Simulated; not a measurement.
# Where the states of TaC lie

TaC, cubic, space group Fm3̄m (No. 225), with a = 4.446 Å. Computed with PBE (a plane-wave cutoff of 420 eV and 16 × 16 × 16 k-points); the density of states was taken on 22 × 22 × 22 k-points. Zero is the Fermi level.

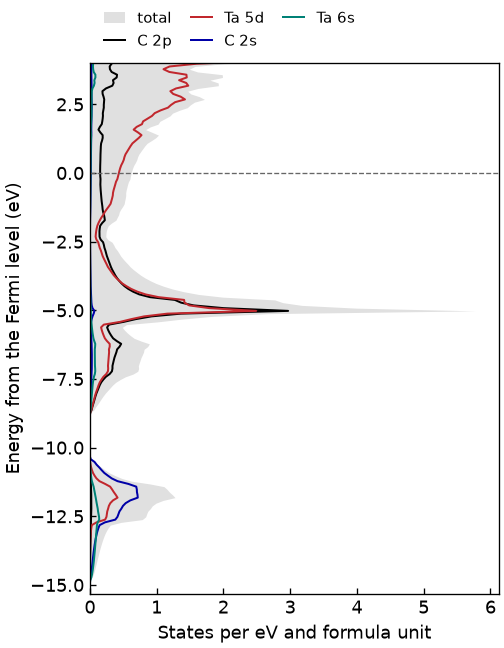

At the Fermi level the density of states is 0.62 states per eV and formula unit, mainly Ta 5d (70 %) with C 2p (25 %). From the Fermi level filled states run without a break down to −8.7 eV; the lowest 1 eV of this range is a mix of C 2p (43 %), Ta 5d (38 %) and Ta 6s (13 %). The tallest filled peak in the plot stands near −5.0 eV and is a mix of C 2p (50 %) and Ta 5d (45 %).

Spin–orbit coupling is left out; with Ta it would split and shift some states.

Cost of the run (SCF, fields at the nuclei and DOS, PBE, TaC, 2 atoms, k-mesh 16×16×16, cutoff 420 eV, dense mesh 22×22×22): 5.8 s of wall time on 2 threads of Arm Neoverse V2, shared host.
